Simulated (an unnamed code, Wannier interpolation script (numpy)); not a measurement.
# PtRh: Hall response at cheaper and tighter settings

Aim: repeat the whole chain for PtRh with tighter settings, and see what each step buys.

Method: PBEsol, plane waves, spinors with spin–orbit coupling; Wannier interpolation on the unnamed code's states.

### 1. The structure

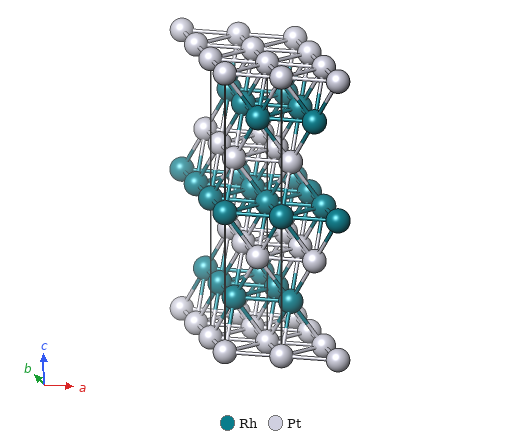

The cell as given, slightly off an axis (rhodium blue, platinum light grey). 2×3×1 cells are drawn. This picture shows the conventional cell, with its axes. Some periodic images of atoms are drawn too.

Structure file:

```cif
data_structure
_symmetry_space_group_name_H-M 'P 1'
_symmetry_Int_Tables_number 1
_cell_length_a 4.7477
_cell_length_b 4.7477
_cell_length_c 4.7477
_cell_angle_alpha 33.551
_cell_angle_beta 33.551
_cell_angle_gamma 33.551
_cell_volume 29.11
loop_
_atom_site_label
_atom_site_type_symbol
_atom_site_fract_x
_atom_site_fract_y
_atom_site_fract_z
_atom_site_occupancy
Rh1 Rh 0.50000 0.50000 0.50000 1
Pt2 Pt 0.00000 0.00000 0.00000 1
```

The cell is taken from the Materials Project. The cell comes from a database of computed structures and need not be a phase that has been made.

### 2. The state with spin–orbit coupling, the unnamed code

Without spin–orbit coupling the spin Hall conductivity of a non-magnetic crystal vanishes, so the run uses two-component states. It also sets the energy scale for the windows of the Wannier step. A path through the zone is solved too, as a test for the model.

The input, input.yaml:

```yaml
crystal:
  lattice:
    - [1.370260657, 0.7911203592, 4.4762400203]
    - [-1.370260657, 0.7911203592, 4.4762400203]
    - [0.0, -1.5822407183, 4.4762400203]
  atoms:
    - { symbol: Rh, position: [0.5, 0.5, 0.5] }
    - { symbol: Pt, position: [0.0, 0.0, 0.0] }
kpoints:
  mp_grid: { grid: [7, 7, 7] }
  band_path:
    path:
      - [0.0, 0.0, 0.0]
      - [0.5, 0.5, 0.5]
      - [0.8125091906, 0.1874908094, 0.5]
      - [0.5, -0.1874908094, 0.1874908094]
      - [0.5, 0.0, 0.0]
      - [0.0, 0.0, 0.0]
    npoints: 15
scf:
  occupations: { method: fermi_dirac, width: 0.05 }
  n_extra_bands: 19
  max_iter: 120
hamiltonian:
  xc: pbesol
magnetization:
  noncollinear: true
  spin_orbit: true
output:
  write_bands: true
  eigenvalues: true
checkpoint:
  write: ck
```

Launch:

```bash
$ dft run input.yaml --threads 4 --pin off --max-ram 9216MiB --backend cpu --events-out ev --progress --plain --runs-dir out
```

Numbers of over 12 decimals in the logs are rounded to 6 here.

Output:

```text
[...]
k-point 0: bands = [... 31 lower, 21.3001, 21.3492, 21.3492, 22.4259, 22.4259, 22.7235, 22.7235, 23.0520, ... 15 higher]
  k-point 1: bands = [... 31 lower, 20.3933, 21.0219, 21.0219, 21.4756, 21.4756, 22.6469, 22.6469, 25.5330, ... 15 higher]
  k-point 2: bands = [... 31 lower, 20.6277, 21.3009, 21.3009, 22.1091, 22.1091, 22.2685, 22.2685, 27.5674, ... 15 higher]
  k-point 43: bands = [... 31 lower, 20.4751, 20.6553, 20.6553, 21.2592, 21.2592, 22.1195, 22.1195, 22.7685, ... 15 higher]
[key lines of the parts left out:]
SCF converged after 9 iterations
Magnetization: |M| = 0.0000 μB,  M = (+0.0000, +0.0000, +0.0000) μB
Free energy (F): -18758.346785 eV
Fermi energy:    22.587395 eV
```

The job ended after 4.3 s (4 threads of Intel Xeon Platinum 8488C (Sapphire Rapids), shared host; peak memory 0.59 GiB).

Read from the output:

```
Fermi energy : 22.59 eV
```

The run, held to time reversal, converged; its Fermi energy lies at 22.59 eV on this program's zero.

### 3. Wannier functions

The dense sums are done on a tight-binding model made from this coarse mesh. The frozen window covers the Fermi energy, where the model has to be best; the outer window reaches high to give the trial orbitals states to project on.

Trial orbitals: Rh 5s, Rh 5p, Rh 4d, Pt 6s, Pt 6p and Pt 5d (36 spinor functions). The windows are counted from the Fermi energy of the run before: outer to 41.7 eV above it, frozen to 2.0 eV.

input.yaml, the sections that differ from step 2:

```yaml
kpoints:
  mp_grid: { grid: [7, 7, 7] }
checkpoint:
  read: ck
output:
  wannier:
    kmesh: [5, 5, 5]
    projections:
      - { species: Rh, l: s, shell: 5 }
      - { species: Rh, l: p, shell: 5 }
      - { species: Rh, l: d, shell: 4 }
      - { species: Pt, l: s, shell: 6 }
      - { species: Pt, l: p, shell: 6 }
      - { species: Pt, l: d, shell: 5 }
    seedname: w
    disentanglement: { window: [12.85, 64.32], frozen_window: [12.85, 24.59] }
# crystal, scf, hamiltonian, magnetization: as in step 2
```

Output:

```text
[...]
Rh: the file doesn't list 5p, so it is added from the neutral free atom; the dataset's partial waves leave at most 1.1e-4 of an orbital's norm unspanned inside its sphere
Pt: the file doesn't list 6p, so it is added from the neutral free atom; the dataset's partial waves leave at most 1.5e-2 of an orbital's norm unspanned inside its sphere
[...]
k-point 0: bands = [... 31 lower, 21.3001, 21.3492, 21.3492, 22.4259, 22.4259, 22.7236, 22.7236, 23.0521, ... 15 higher]
  k-point 1: bands = [... 31 lower, 20.3934, 21.0219, 21.0219, 21.4756, 21.4756, 22.6469, 22.6469, 25.5330, ... 15 higher]
  k-point 2: bands = [... 31 lower, 20.6277, 21.3010, 21.3010, 22.1092, 22.1092, 22.2685, 22.2685, 27.5674, ... 15 higher]
  k-point 43: bands = [... 31 lower, 20.4751, 20.6554, 20.6554, 21.2592, 21.2592, 22.1195, 22.1195, 22.7685, ... 15 higher]
[key lines of the parts left out:]
SCF converged after 3 iterations
Magnetization: |M| = 0.0000 μB,  M = (+0.0000, +0.0000, +0.0000) μB
Free energy (F): -18758.346785 eV
Fermi energy:    22.587416 eV
```

Wall time 16 s (4 threads); peak memory 1.1 GiB.

The run wrote the overlaps, projections and energies for the next step.

### 4. Interpolation on dense meshes

Now the model is summed over the zone. Several meshes show the convergence; the finer ones use the symmetry of the state to skip equivalent points.

A script picks the subspace from the projections, lowers the spread by a short descent, and takes spin and orbital operators from the orthonormalised projections. Pairs of states closer than 0.02 eV are damped in the spin and orbital sums (the key broadening serves the optics alone). Meshes are rounded to multiples of the Wannier mesh, and the results are averaged over the point group, which imposes its zeros and equalities. The tops of the windows are set anew from the energies on the Wannier mesh. 

The input, berry.in:

```
seed = w
model = projections
fermi_energy = 22.58739
temperature = 300
threads = 4
electrons = 19
meshes = 15 15 15  35 35 35  55 55 55
reduce_mesh = true
outer_window = 12.85 63.16
frozen_window = 12.85 24.59
subspace_iterations = 15
spread_steps = 150
start = atomic
broadening = 0.1
bands_file = bands.tsv
path = 0 0 0  0.5 0.5 0.5  0.81250919 0.18749081 0.5  0.5 -0.18749081 0.18749081  0.5 0 0  0 0 0
check_window = 1.5
```

Launch:

```bash
$ python berry.py berry.in
```

Output:

```text
Wannier interpolation of Berry-phase quantities

 bands 88, functions 36, k-points 125 (5 5 5), neighbours 8
 states in the outer window: 64 to 70; frozen: 20 to 24
 subspace: Omega_I = 28.6473 A^2 after 15 iterations; least singular value of the projections 5.27e-02; spread descent 63 steps; share on the trial orbitals 0.9904
 total spread 46.3954 A^2
   n      centre (A)                     spread (A^2)
   1    0.0001   -0.0001    6.7144     1.6511
   2   -0.0001    0.0001    6.7144     1.6511
   3    0.0000    0.0000    6.7144     2.1442
   4    0.0000    0.0000    6.7143     2.1442
   5   -0.0001    0.0000    6.7144     2.0692
   6    0.0001    0.0000    6.7144     2.0692
[...]
sums are averaged over 24 operations of the point group (12 with time reversal)
 Fermi level of the model for 19 electrons at 300 K: 22.5813 eV (-6 meV from the typed one)

 bands on the path within 1.5 eV of the Fermi level: miss against the run's own, r.m.s. 10.7 meV, largest 62 meV (934 levels)
 model ready after 20 s

 anomalous Hall conductivity at the Fermi level (S/cm)
   mesh            T = 0: yz          zx          xy    |  T: yz          zx          xy       seconds   points summed
   15   15   15          0.0         0.0         0.0  |         0.0         0.0         0.0       2.7      3375
   35   35   35          0.0         0.0         0.0  |         0.0         0.0         0.0       4.2      5500
   55   55   55          0.0         0.0         0.0  |         0.0         0.0         0.0      13.2     18250
 mesh 15 15 15: spin Hall z:xy x:yz y:zx    1543.1    1868.0    1863.6; orbital    3654.8    3838.7    3738.2; Nernst   0.000   0.000   0.000
 mesh 35 35 35: spin Hall z:xy x:yz y:zx    1397.1    1908.2    1874.2; orbital    3572.1    3605.5    3954.5; Nernst   0.000   0.000   0.000
 mesh 55 55 55: spin Hall z:xy x:yz y:zx    1371.7    1918.2    1898.5; orbital    3571.5    3765.2    3961.8; Nernst   0.000   0.000   0.000
 largest part removed by the averaging on the shifted mesh 15 15 15 (noise of model and mesh): ahc 0, shc 94, ohc 268

 at the Fermi level, T = 300 K: states below 19.004, density of states 3.261 /eV a cell
[...]
plasma energies xx yy zz (eV):    7.640    7.640    7.326
[...]
spin Hall conductivity ((hbar/e) S/cm); rows current, columns field
   x       -15.0        0.0        0.0
             0.0       15.0     1918.2
             0.0    -1898.5        0.0
   y         0.0       15.0    -1918.2
            15.0        0.0        0.0
          1898.5        0.0        0.0
   z         0.0     1371.7        0.0
         -1371.7        0.0        0.0
             0.0        0.0        0.0
 orbital (atom-centred) Hall conductivity ((hbar/e) S/cm); rows current, columns field
   x       259.4        0.0        0.0
             0.0     -259.4     3765.2
             0.0    -3961.8        0.0
   y         0.0     -259.4    -3765.2
          -259.4        0.0        0.0
          3961.8        0.0        0.0
   z         0.0     3571.5        0.0
         -3571.5        0.0        0.0
             0.0        0.0        0.0
[...]
done after 40 s
```

Wall time 41 s (4 threads); peak memory 0.63 GiB.

The model follows the run's bands within 1.5 eV of the Fermi energy to 11 meV r.m.s. and 62 meV at worst, inside the 50 and 400 meV that were set as limits.

On the meshes from coarse to fine the spin Hall component z:xy at 300 K reads 1543, 1397 and 1372 (hbar/e) S/cm. The last step changes it by about 2 %.

T = 300 K, mesh [55, 55, 55]. Table of spin Hall conductivity by shift of the Fermi energy, zero at the neutral filling; values in (hbar/e) S/cm:

| shift of the Fermi energy (eV) | z:xy | x:yz | y:zx |
| --- | --- | --- | --- |
| -1.50 | 119 | 687 | 325 |
| -1.25 | 123 | 145 | 36.3 |
| -1.00 | 352 | 283 | 320 |
| -0.75 | 739 | 575 | 731 |
| -0.50 | 1158 | 895 | 1116 |
| -0.25 | 1207 | 1159 | 1314 |
| 0.00 | 1372 | 1918 | 1899 |
| 0.25 | 2016 | 2056 | 1963 |
| 0.50 | 1596 | 1684 | 1713 |
| 0.75 | 828 | 1019 | 1017 |
| 1.00 | 584 | 623 | 655 |
| 1.25 | 471 | 502 | 513 |
| 1.50 | 384 | 426 | 431 |

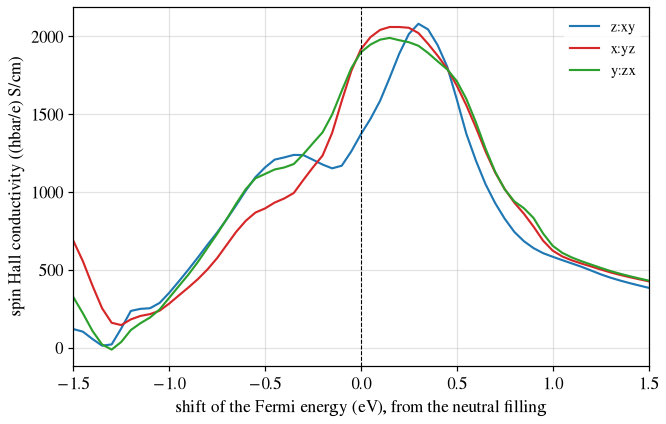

Spin Hall conductivity against shift of the Fermi energy.

### 5. The state with spin–orbit coupling, the unnamed code

The chain is run anew with the self-consistent mesh, the Wannier mesh and the top of the frozen window raised together, so their effects aren't told apart.

input.yaml, the sections that differ from step 3:

```yaml
kpoints:
  mp_grid: { grid: [9, 9, 9] }
  band_path:
    path:
      - [0.0, 0.0, 0.0]
      - [0.5, 0.5, 0.5]
      - [0.8125091906, 0.1874908094, 0.5]
      - [0.5, -0.1874908094, 0.1874908094]
      - [0.5, 0.0, 0.0]
      - [0.0, 0.0, 0.0]
    npoints: 15
output:
  write_bands: true
  eigenvalues: true
checkpoint:
  write: ck
# crystal, scf, hamiltonian, magnetization: as in step 3
```

Launch:

```bash
$ dft run input.yaml --threads 4 --pin off --max-ram 9216MiB --backend cpu --events-out ev --progress --plain --runs-dir out
```

Output:

```text
[...]
Crystal: 2 atoms, lattice volume = 29.115 Å³
Basis set: ecut = 420 eV, 555 PW (Γ), FFT grids on a1−a3, a2−a3, a3
Bands: 54, of which v1, the nominal top of the filled ones, is band 35 counted from 1 (34 counted from 0)
Symmetry: 12 space group operations + 12 with time reversal
[...]
k-points: 85 of 729
[...]
k-point 0: bands = [... 31 lower, 21.3029, 21.3507, 21.3507, 22.4226, 22.4226, 22.7300, 22.7300, 23.0520, ... 15 higher]
  k-point 1: bands = [... 31 lower, 20.7589, 21.1767, 21.1767, 21.4164, 21.4164, 22.7372, 22.7372, 24.8932, ... 15 higher]
  k-point 2: bands = [... 31 lower, 20.1927, 20.8727, 20.8727, 21.7873, 21.7873, 22.3943, 22.3943, 26.8786, ... 15 higher]
  k-point 84: bands = [... 31 lower, 20.3976, 20.6933, 20.6933, 21.2101, 21.2101, 22.0460, 22.0460, 22.4515, ... 15 higher]
[key lines of the parts left out:]
SCF converged after 9 iterations
Magnetization: |M| = 0.0000 μB,  M = (+0.0000, +0.0000, +0.0000) μB
Free energy (F): -18758.333351 eV
Fermi energy:    22.560794 eV
```

It took 5.8 s on 4 threads; peak memory 0.66 GiB; 21 s of CPU time.

Read from the output:

| Property | Result |
| --- | --- |
| Fermi energy | 22.56 eV |

The run, held to time reversal, converged; its Fermi energy lies at 22.56 eV on this program's zero.

Against the run before, the free energy moves by 6.7 meV an atom.

### 6. Overlaps and projections

The Wannier step is made anew for this run.

Trial orbitals: Rh 5s, Rh 5p, Rh 4d, Pt 6s, Pt 6p and Pt 5d (36 spinor functions). The windows are counted from the Fermi energy of the run before: outer to 41.7 eV above it, frozen to 3.0 eV.

input.yaml, the sections that differ from step 5:

```yaml
kpoints:
  mp_grid: { grid: [9, 9, 9] }
checkpoint:
  read: ck
output:
  wannier:
    kmesh: [6, 6, 6]
    projections:
      - { species: Rh, l: s, shell: 5 }
      - { species: Rh, l: p, shell: 5 }
      - { species: Rh, l: d, shell: 4 }
      - { species: Pt, l: s, shell: 6 }
      - { species: Pt, l: p, shell: 6 }
      - { species: Pt, l: d, shell: 5 }
    seedname: w
    disentanglement: { window: [12.84, 64.29], frozen_window: [12.84, 25.56] }
# crystal, scf, hamiltonian, magnetization: as in step 5
```

Output:

```text
[...]
Crystal: 2 atoms, lattice volume = 29.115 Å³
Basis set: ecut = 420 eV, 555 PW (Γ), FFT grids on a1−a3, a2−a3, a3
Bands: 54, of which v1, the nominal top of the filled ones, is band 35 counted from 1 (34 counted from 0)
Symmetry: 12 space group operations + 12 with time reversal
[...]
k-points: 85 of 729
[...]
k-point 0: bands = [... 31 lower, 21.3029, 21.3507, 21.3507, 22.4226, 22.4226, 22.7300, 22.7300, 23.0521, ... 15 higher]
  k-point 1: bands = [... 31 lower, 20.7589, 21.1767, 21.1767, 21.4164, 21.4164, 22.7373, 22.7373, 24.8933, ... 15 higher]
  k-point 2: bands = [... 31 lower, 20.1927, 20.8728, 20.8728, 21.7874, 21.7874, 22.3944, 22.3944, 26.8786, ... 15 higher]
  k-point 84: bands = [... 31 lower, 20.3977, 20.6933, 20.6933, 21.2101, 21.2101, 22.0460, 22.0460, 22.4515, ... 15 higher]
[key lines of the parts left out:]
SCF converged after 3 iterations
Magnetization: |M| = 0.0000 μB,  M = (+0.0000, +0.0000, +0.0000) μB
Free energy (F): -18758.333351 eV
Fermi energy:    22.560813 eV
```

Run time: 26 s. Hardware: 4 threads; peak memory 1.5 GiB; 77 s of CPU time.

The run wrote the overlaps, projections and energies for the next step.

### 7. Sums over the zone

The script again builds its own model from the overlaps and sums it.

The input, berry.in:

```
seed = w
model = projections
fermi_energy = 22.56079
temperature = 300
threads = 4
electrons = 19
meshes = 18 18 18  36 36 36  54 54 54
reduce_mesh = true
outer_window = 12.84 63.27
frozen_window = 12.84 25.56
subspace_iterations = 15
spread_steps = 150
start = atomic
broadening = 0.1
bands_file = bands.tsv
path = 0 0 0  0.5 0.5 0.5  0.81250919 0.18749081 0.5  0.5 -0.18749081 0.18749081  0.5 0 0  0 0 0
check_window = 1.5
```

Launch:

```bash
$ python berry.py berry.in
```

Output:

```text
Wannier interpolation of Berry-phase quantities

 bands 88, functions 36, k-points 216 (6 6 6), neighbours 8
 states in the outer window: 64 to 70; frozen: 20 to 24
 subspace: Omega_I = 29.4601 A^2 after 15 iterations; least singular value of the projections 4.98e-02; spread descent 69 steps; share on the trial orbitals 0.9918
 total spread 47.7388 A^2
   n      centre (A)                     spread (A^2)
   1    0.0000    0.0000    6.7144     1.7164
   2    0.0000    0.0000    6.7144     1.7164
   3    0.0000    0.0000    6.7144     2.2167
   4    0.0000    0.0000    6.7144     2.2167
   5    0.0000    0.0000    6.7144     2.1746
   6    0.0000    0.0000    6.7144     2.1746
[...]
sums are averaged over 24 operations of the point group (12 with time reversal)
 Fermi level of the model for 19 electrons at 300 K: 22.5801 eV (+19 meV from the typed one)

 bands on the path within 1.5 eV of the Fermi level: miss against the run's own, r.m.s. 2.5 meV, largest 24 meV (938 levels)
 model ready after 40 s

 anomalous Hall conductivity at the Fermi level (S/cm)
   mesh            T = 0: yz          zx          xy    |  T: yz          zx          xy       seconds   points summed
   18   18   18          0.0         0.0         0.0  |         0.0         0.0         0.0       4.6      5832
   36   36   36          0.0         0.0         0.0  |         0.0         0.0         0.0       5.2      6912
   54   54   54          0.0         0.0         0.0  |         0.0         0.0         0.0      13.7     18360
 mesh 18 18 18: spin Hall z:xy x:yz y:zx    1407.4    1940.0    1982.7; orbital    3475.2    3796.7    3852.6; Nernst   0.000   0.000   0.000
 mesh 36 36 36: spin Hall z:xy x:yz y:zx    1296.0    1903.8    1929.6; orbital    3412.6    3533.7    3965.0; Nernst   0.000   0.000   0.000
 mesh 54 54 54: spin Hall z:xy x:yz y:zx    1284.3    1882.1    1901.0; orbital    3397.3    3641.4    3974.0; Nernst   0.000   0.000   0.000
 largest part removed by the averaging on the shifted mesh 18 18 18 (noise of model and mesh): ahc 0, shc 56, ohc 171

 at the Fermi level, T = 300 K: states below 18.994, density of states 3.079 /eV a cell
[...]
plasma energies xx yy zz (eV):    7.165    7.165    7.420
[...]
spin Hall conductivity ((hbar/e) S/cm); rows current, columns field
   x       -17.5        0.0        0.0
             0.0       17.5     1882.1
             0.0    -1901.0        0.0
   y         0.0       17.5    -1882.1
            17.5        0.0        0.0
          1901.0        0.0        0.0
   z         0.0     1284.3        0.0
         -1284.3        0.0        0.0
             0.0        0.0        0.0
 orbital (atom-centred) Hall conductivity ((hbar/e) S/cm); rows current, columns field
   x       308.3        0.0        0.0
             0.0     -308.3     3641.4
             0.0    -3974.0        0.0
   y         0.0     -308.3    -3641.4
          -308.3        0.0        0.0
          3974.0        0.0        0.0
   z         0.0     3397.3        0.0
         -3397.3        0.0        0.0
             0.0        0.0        0.0
[...]
done after 63 s
```

Elapsed: 64 s, on 4 threads; peak memory 1 GiB.

The model follows the run's bands within 1.5 eV of the Fermi energy to 2.5 meV r.m.s. and 24 meV at worst, inside the 50 and 400 meV that were set as limits.

On the meshes from coarse to fine the spin Hall component z:xy at 300 K reads 1407, 1296 and 1284 (hbar/e) S/cm. The last step changes it by under 1 %, so at the Fermi energy the sum has settled for this model.

### 8. SCF on spinors, the unnamed code

The chain is run anew with the self-consistent mesh, the Wannier mesh and the top of the frozen window raised together, so their effects aren't told apart.

input.yaml, the sections that differ from step 6:

```yaml
kpoints:
  mp_grid: { grid: [11, 11, 11] }
  band_path:
    path:
      - [0.0, 0.0, 0.0]
      - [0.5, 0.5, 0.5]
      - [0.8125091906, 0.1874908094, 0.5]
      - [0.5, -0.1874908094, 0.1874908094]
      - [0.5, 0.0, 0.0]
      - [0.0, 0.0, 0.0]
    npoints: 15
output:
  write_bands: true
  eigenvalues: true
checkpoint:
  write: ck
# crystal, scf, hamiltonian, magnetization: as in step 6
```

Launch:

```bash
$ dft run input.yaml --threads 4 --pin off --max-ram 9216MiB --backend cpu --events-out ev --progress --plain --runs-dir out
```

Output:

```text
[...]
Crystal: 2 atoms, lattice volume = 29.115 Å³
Basis set: ecut = 420 eV, 555 PW (Γ), FFT grids on a1−a3, a2−a3, a3
Bands: 54, of which v1, the nominal top of the filled ones, is band 35 counted from 1 (34 counted from 0)
Symmetry: 12 space group operations + 12 with time reversal
[...]
k-points: 146 of 1331
[...]
k-point 0: bands = [... 31 lower, 21.2941, 21.3456, 21.3456, 22.4278, 22.4278, 22.7277, 22.7277, 23.0531, ... 15 higher]
  k-point 1: bands = [... 31 lower, 20.9873, 21.2828, 21.2828, 21.3823, 21.3823, 22.7821, 22.7821, 24.4869, ... 15 higher]
  k-point 2: bands = [... 31 lower, 20.1067, 20.8797, 20.8797, 21.5915, 21.5915, 22.5262, 22.5262, 26.2585, ... 15 higher]
  k-point 145: bands = [... 31 lower, 20.2986, 20.7508, 20.7508, 21.2117, 21.2117, 21.9847, 21.9847, 22.2676, ... 15 higher]
[key lines of the parts left out:]
SCF converged after 9 iterations
Magnetization: |M| = 0.0000 μB,  M = (+0.0000, +0.0000, +0.0000) μB
Free energy (F): -18758.324529 eV
Fermi energy:    22.589303 eV
```

Wall time 7.9 s (4 threads); peak memory 0.78 GiB; 30 s of CPU time.

This step gave:

```
Fermi energy : 22.59 eV
```

The run, held to time reversal, converged; its Fermi energy lies at 22.59 eV on this program's zero.

Against the run before, the free energy moves by 4.4 meV an atom.

(Part 1 of 2 ends here.)

[Logs and program files are shortened in this print: banners, set-up blocks, solver, clock and traceback lines can be left out without a mark of their own.]

[Logs are printed without paths, hosts, clocks, repeated set-up lines and the standing remarks that a program may print on its own settings, such as how far it seeks lower states.]

[Hosts, paths, dates, database ids (printed as entryN), source tags and the programs' standing remarks are cut or masked in the printed files.]

[Where a cell is said to come from a database of computed structures, the database is the Materials Project.]

[Lattice constants of own cells that a recipe calls measured were typed without a cited source.]
